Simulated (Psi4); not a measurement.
# C3H3NO (oxazole) at TPSSh/def2-SVP

What is the vertical ionisation energy of C3H3NO (oxazole) at TPSSh/def2-SVP? Input form: a QCSchema input.

The calculation is run with Psi4 1.11.

1 further run of the same task is left out (set aside as unsound or not needed).

**Experimental background.**

NIST CCCBDB quotes, for the gas: dipole moment 1.5 D.

The runs below are set against these values where they give the same quantity.

## (1) The molecule

The species is C3H3NO (8 atoms), meant as a singlet with charge 0. As SMILES, `c1cocn1`. The shape is that of a PBE0-D4/def2-TZVP optimisation.

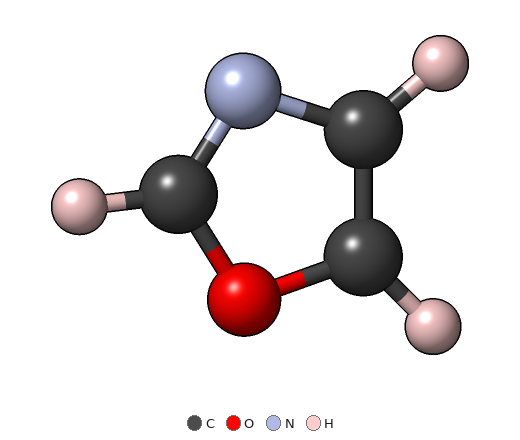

The structure, seen from a chosen angle (carbon dark grey, oxygen red, nitrogen light blue, hydrogen pink).

## (2) Energy and forces at TPSSh/def2-SVP

input.json

```json
{
 "schema_name": "qcschema_input",
 "schema_version": 1,
 "molecule": {
  "schema_name": "qcschema_molecule",
  "schema_version": 2,
  "symbols": ["C", "C", "O", "C", "N", "H", "H", "H"],
  "geometry": [-0.11697405, 1.75668941, 0.74757565, 1.89615119, 0.37095324, 0.02664514, 1.02725512, -1.87271859, -0.86851813, -1.49704104, -1.70925728, -0.6334362, -2.29431649, 0.38342543, 0.30764741, -0.16308336, 3.62997491, 1.54617392, 3.91003232, 0.65233346, 0.013795, -2.58741301, -3.31949291, -1.24551849],
  "molecular_charge": 0,
  "molecular_multiplicity": 1,
  "fix_symmetry": "c1"
 },
 "driver": "gradient",
 "model": {
  "method": "tpssh",
  "basis": "def2-SVP"
 },
 "keywords": {
  "reference": "rks",
  "puream": true,
  "e_convergence": 1e-09,
  "d_convergence": 1e-08,
  "scf_type": "pk",
  "dft_radial_points": 99,
  "dft_spherical_points": 590
 }
}
```

The run is started by

```console
$ psi4 --qcschema input.json -n 1 --memory 1600MB
```

stdout:

```text
[...]
  Running in c1 symmetry.
[...]
  Nuclear repulsion =  164.211462584441165
[...]
  Multiplicity = 1
[...]
  Nalpha       = 18
  Nbeta        = 18
[...]
    Number of basis functions: 85
[...]
   @RKS iter   1:  -245.69476560721461    7.29737e-02   7.37560e-03 ADIIS/DIIS
[...]
   @RKS iter  12:  -245.90559650570714   -3.75167e-12   4.72249e-09 DIIS
[...]
    Orbital Energies [Eh]
    ---------------------
    Doubly Occupied:
       1A    -19.143805     2A    -14.256955     3A    -10.207916
       4A    -10.184199     5A    -10.153474     6A     -1.111843
       7A     -0.895315     8A     -0.745992     9A     -0.611326
      10A     -0.580960    11A     -0.530818    12A     -0.463387
      13A     -0.447589    14A     -0.414508    15A     -0.382996
      16A     -0.313817    17A     -0.272796    18A     -0.246173
[...]
  @RKS Final Energy:  -245.90559650570714
   => Energetics <=
    Nuclear Repulsion Energy =            164.2114625844411648
    One-Electron Energy =                -657.9036277988302572
    Two-Electron Energy =                 277.5463550953629124
    DFT Exchange-Correlation Energy =     -29.7597863866809469
    Empirical Dispersion Energy =           0.0000000000000000
    VV10 Nonlocal Energy =                  0.0000000000000000
    Total Energy =                       -245.9055965057071376
[...]
 Multipole Moments:
 ------------------------------------------------------------------------------------
     Multipole            Electronic (a.u.)      Nuclear  (a.u.)        Total (a.u.)
 ------------------------------------------------------------------------------------
 L = 1.  Multiply by 2.5417464519 to convert [e a0] to [Debye]
 Dipole X            :         -0.2274437            0.8217875            0.5943439
 Dipole Y            :         -0.9572420            0.8734873           -0.0837547
 Dipole Z            :         -0.3914839            0.3168134           -0.0746705
 Magnitude           :                                                    0.6048431
[...]
  -Total Gradient:
     Atom            X                  Y                   Z
    ------   -----------------  -----------------  -----------------
       1        0.007591851441    -0.004137907838    -0.002249352969
       2       -0.008356469247     0.002861036864     0.001730619363
       3       -0.006352133397     0.005926459512     0.002974424113
       4        0.002121669247     0.005783817636     0.002288756595
       5        0.008372248067    -0.008574244482    -0.004180717826
       6        0.000254902037    -0.006842199268    -0.002917247312
       7       -0.006999103987    -0.000664567697     0.000178586180
       8        0.003357431859     0.005648172054     0.002175781890
[...]
```

The result, in JSON:

```text
{
 "driver": "gradient",
 "model": {
  "method": "tpssh",
  "basis": "def2-SVP"
 },
 "success": true,
 "return_result": [0.007591851440581474, -0.004137907837758567, -0.0022493529693266567, -0.008356469246599357, 0.002861036863550076, 0.0017306193625409201, -0.006352133397262816, 0.0059264595122514585, 0.0029744241131889615, 0.0021216692473972065, 0.005783817636378474, 0.002288756594746172, 0.008372248067323507, -0.008574244482499632, -0.004180717826282043, 0.0002549020374114641, -0.006842199268419169, -0.002917247311660251, -0.006999103987144872, -0.000664567697216685, 0.00017858617990726134, 0.00335743185926754, 0.00564817205408627, 0.002175781889702258],
 "properties": {
  "calcinfo_nbasis": 85,
  "calcinfo_nmo": 85,
  "calcinfo_nalpha": 18,
  "calcinfo_nbeta": 18,
  "calcinfo_natom": 8,
  "nuclear_repulsion_energy": 164.21146258444116,
  "return_energy": -245.90559650570714,
  "return_gradient": [0.007591851440581474, -0.004137907837758567, -0.0022493529693266567, -0.008356469246599357, 0.002861036863550076, 0.0017306193625409201, -0.006352133397262816, 0.0059264595122514585, 0.0029744241131889615, 0.0021216692473972065, 0.005783817636378474, 0.002288756594746172, 0.008372248067323507, -0.008574244482499632, -0.004180717826282043, 0.0002549020374114641, -0.006842199268419169, -0.002917247311660251, -0.006999103987144872, -0.000664567697216685, 0.00017858617990726134, 0.00335743185926754, 0.00564817205408627, 0.002175781889702258],
  "scf_one_electron_energy": -657.9036277988303,
  "scf_two_electron_energy": 277.5463550953629,
  "scf_xc_energy": -29.759786386680947,
  "scf_dipole_moment": [0.5943438853394027, -0.083754679088343, -0.07467051958578497],
  "scf_total_energy": -245.90559650570714,
  "scf_total_gradient": [0.007591851440581474, -0.004137907837758567, -0.0022493529693266567, -0.008356469246599357, 0.002861036863550076, 0.0017306193625409201, -0.006352133397262816, 0.0059264595122514585, 0.0029744241131889615, 0.0021216692473972065, 0.005783817636378474, 0.002288756594746172, 0.008372248067323507, -0.008574244482499632, -0.004180717826282043, 0.0002549020374114641, -0.006842199268419169, -0.002917247311660251, -0.006999103987144872, -0.000664567697216685, 0.00017858617990726134, 0.00335743185926754, 0.00564817205408627, 0.002175781889702258],
  "scf_iterations": 12
 }
}
```

Run time: 50 s. Hardware: 1 thread of Intel Xeon at 2.70GHz, shared host; peak memory 0.93 GiB.

## (3) The doublet cation: a single-point energy at UTPSSh/def2-SVP

c3h3no.json

```json
{
  "schema_name": "qcschema_input",
  "schema_version": 1,
  "molecule": {
    "schema_name": "qcschema_molecule",
    "schema_version": 2,
    "symbols": ["C", "C", "O", "C", "N", "H", "H", "H"],
    "geometry": [-0.11697405, 1.75668941, 0.74757565, 1.89615119, 0.37095324, 0.02664514, 1.02725512, -1.87271859, -0.86851813, -1.49704104, -1.70925728, -0.6334362, -2.29431649, 0.38342543, 0.30764741, -0.16308336, 3.62997491, 1.54617392, 3.91003232, 0.65233346, 0.013795, -2.58741301, -3.31949291, -1.24551849],
    "molecular_charge": 1,
    "molecular_multiplicity": 2,
    "fix_symmetry": "c1",
    "fix_com": true,
    "fix_orientation": true
  },
  "driver": "energy",
  "model": {
    "method": "tpssh",
    "basis": "def2-SVP"
  },
  "keywords": {
    "reference": "uks",
    "puream": true,
    "e_convergence": 1e-09,
    "d_convergence": 1e-08,
    "scf_type": "pk",
    "dft_radial_points": 99,
    "dft_spherical_points": 590,
    "maxiter": 100
  }
}
```

The run is started by

```console
$ psi4 --qcschema c3h3no.json -n 1 --memory 1600MB
```

stdout:

```text
[...]
  Running in c1 symmetry.
[...]
  Nuclear repulsion =  164.211462584441165
[...]
  Multiplicity = 2
[...]
  Nalpha       = 18
  Nbeta        = 17
[...]
    Number of basis functions: 85
[...]
   @UKS iter   1:  -245.44493418338232    3.22805e-01   5.42673e-03 DIIS/ADIIS
[...]
   @UKS iter  17:  -245.54912085435788   -5.96856e-13   5.21405e-09 DIIS
[...]
   @S^2 Observed:                7.598058973E-01
[...]
    Orbital Energies [Eh]
    ---------------------
    Alpha Occupied:
       1A    -19.410088     2A    -14.527816     3A    -10.503512
       4A    -10.503072     5A    -10.456481     6A     -1.394186
       7A     -1.177210     8A     -1.044171     9A     -0.892174
      10A     -0.858262    11A     -0.798986    12A     -0.747015
      13A     -0.715483    14A     -0.681362    15A     -0.650666
      16A     -0.585663    17A     -0.554764    18A     -0.529595
    Alpha Virtual:
      19A     -0.305029    20A     -0.244754    21A     -0.129700
      22A     -0.117315    23A     -0.094012    24A     -0.073320
      25A     -0.063578    26A     -0.015822    27A      0.063607
[...]
  @UKS Final Energy:  -245.54912085435788
   => Energetics <=
    Nuclear Repulsion Energy =            164.2114625844411648
    One-Electron Energy =                -647.9200938564683838
    Two-Electron Energy =                 267.6334985452361366
    DFT Exchange-Correlation Energy =     -29.4739881275668054
    Empirical Dispersion Energy =           0.0000000000000000
    VV10 Nonlocal Energy =                  0.0000000000000000
    Total Energy =                       -245.5491208543578807
[...]
 Multipole Moments:
 ------------------------------------------------------------------------------------
     Multipole            Electronic (a.u.)      Nuclear  (a.u.)        Total (a.u.)
 ------------------------------------------------------------------------------------
 L = 1.  Multiply by 2.5417464519 to convert [e a0] to [Debye]
 Dipole X            :          5.6615712           -4.9898219            0.6717493
 Dipole Y            :          8.8611555           -8.8246430            0.0365125
 Dipole Z            :          3.6006520           -3.6354552           -0.0348032
 Magnitude           :                                                    0.6736405
[...]
```

The result, in JSON:

```text
{
 "driver": "energy",
 "model": {
  "method": "tpssh",
  "basis": "def2-SVP"
 },
 "success": true,
 "return_result": -245.54912085435788,
 "properties": {
  "calcinfo_nbasis": 85,
  "calcinfo_nmo": 85,
  "calcinfo_nalpha": 18,
  "calcinfo_nbeta": 17,
  "calcinfo_natom": 8,
  "nuclear_repulsion_energy": 164.21146258444116,
  "return_energy": -245.54912085435788,
  "scf_one_electron_energy": -647.9200938564684,
  "scf_two_electron_energy": 267.63349854523614,
  "scf_xc_energy": -29.473988127566805,
  "scf_dipole_moment": [0.6717492759746904, 0.03651248174267607, -0.03480324425972725],
  "scf_total_energy": -245.54912085435788,
  "scf_iterations": 17
 }
}
```

It took 89 s on 1 thread of Intel Xeon at 2.70GHz, shared host; peak memory 0.93 GiB.

## (4) What came out

Level: TPSSh/def2-SVP.

| quantity | value |
| --- | --- |
| singlet C3H3NO: total energy | -245.90560 Eh |
| singlet C3H3NO: dipole moment | 1.54 D |
| singlet C3H3NO: HOMO energy | -6.70 eV |
| singlet C3H3NO: LUMO energy | -0.43 eV |
| singlet C3H3NO: HOMO–LUMO gap | 6.26 eV |
| singlet C3H3NO: largest force on an atom | 0.653 eV/Å |
| doublet cation: total energy | -245.54912 Eh |
| doublet cation: HOMO energy (highest over α and β) | -14.38 eV |
| doublet cation: LUMO energy (lowest over α and β) | -12.67 eV |
| doublet cation: ⟨S²⟩ | 0.760 |
| vertical ionisation energy (to the doublet cation) | 9.700 eV |

In words: Removing an electron at fixed nuclei costs 9.70 eV (224 kcal/mol). The largest force (singlet C3H3NO) is 0.65 eV/Å: the shape isn't a stationary point for this species at this level. −ε(HOMO) before ionisation, 6.70 eV, is 3.00 eV below this ionisation energy. At TPSSh/def2-SVP: The measured dipole moment is 1.50 D (NIST CCCBDB); the computed value is 0.04 D (2.5 %) too high.
